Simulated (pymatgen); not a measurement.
# MoSi₂ seen with X-rays and with neutrons

MoSi₂, hexagonal, space group P6₂22 (No. 180), with a = 4.585 Å and c = 6.580 Å (computed by DFT). The two patterns below are simulations from the same structure, for Co Kα radiation (1.7903 Å) and neutrons of 1.622 Å (without magnetic scattering). The axis Q = 4π sin θ/λ doesn’t depend on the wavelength, so lines of the same planes stand at the same place.

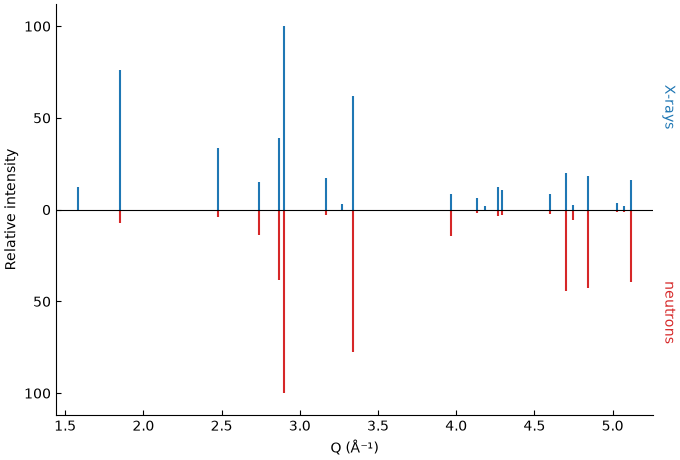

(111), at d = 2.165 Å, is the strongest line with both in the range shown. (101) goes from 76 % with X-rays to 7 % with neutrons. X-rays scatter from electrons, so Mo with 42 of them outweighs Si with 14, and the atoms' scattering falls off towards high Q. Neutrons scatter from nuclei, without such a fall-off, and with scattering lengths that have nothing to do with the number of electrons: 6.7 fm for Mo and 4.1 fm for Si. The X-ray pattern was computed with B factors of 0.5 to 0.6 Å², the neutron pattern with the atoms at rest. Both patterns are scaled to their strongest line in the range shown; lines under about 1 % are missing.

Wall times of the underlying runs (pymatgen, Si2Mo), all on 1 thread of Arm Neoverse V2, shared host:

| run | wall time |
| --- | --- |
| X-ray powder pattern | 1.3 s |
| neutron powder pattern | 1.3 s |
